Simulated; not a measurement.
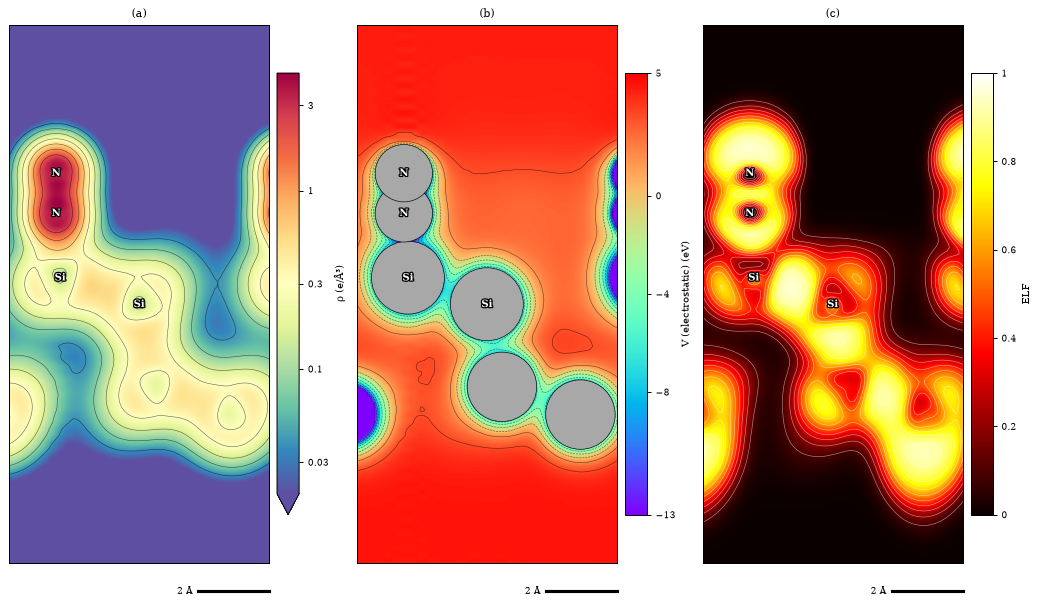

Si₂N (slab). (a) valence charge density (pseudo); (b) electrostatic potential energy of an electron; (c) ELF on the (110) plane of the calculation cell, a cut from vacuum to vacuum. Grey discs cover the atomic cores in the potential map.

A point of a scan over the structure, not its minimum; not relaxed (largest force 0.4 eV/Å); PAW files of the earlier set (soft_1).

Computed with an electronic-structure code, DFT PBEsol, scalar-relativistic, plane waves, PAW.

Question: Describe what can be read from this map.

Answer:
- The section cuts through Si and N sites.
- Atoms just off the plane (Si, 0.3 Å away) can leave unmarked features too.
- N–N (1.13 Å): ρ is about 4.1 e/Å³ halfway; the ELF peaks at about 0.85 between the atoms (inside overlapping PAW spheres, so only a guide); a multiple bond.
- Si–N (1.82 Å): ρ at the midpoint is about 0.81 e/Å³; the ELF peaks at about 0.90 between the atoms; a shared but strongly polarised pair.
- Si–Si (2.36 Å): ρ is about 0.56 e/Å³ halfway; the ELF peaks at about 0.95 between the atoms (a shared electron pair).
- The density dies away to nearly zero in the vacuum.
- The ELF also peaks beside N, away from the bonds: lone-pair regions.
- Outside the cores the potential energy rises away from the atoms and is highest in the vacuum; its zero is arbitrary.

Cost: the PBEsol relaxation behind this (6 atoms in its input) needed 2.5 min of wall time on one thread of Arm Neoverse V2, with a peak memory of 0.52 GiB. The command was `dft run input.yaml --threads 1 --pin off --max-ram 3072MiB --backend cpu --events-out ev --progress --plain --runs-dir out`. The host was shared, and the program was a development build.
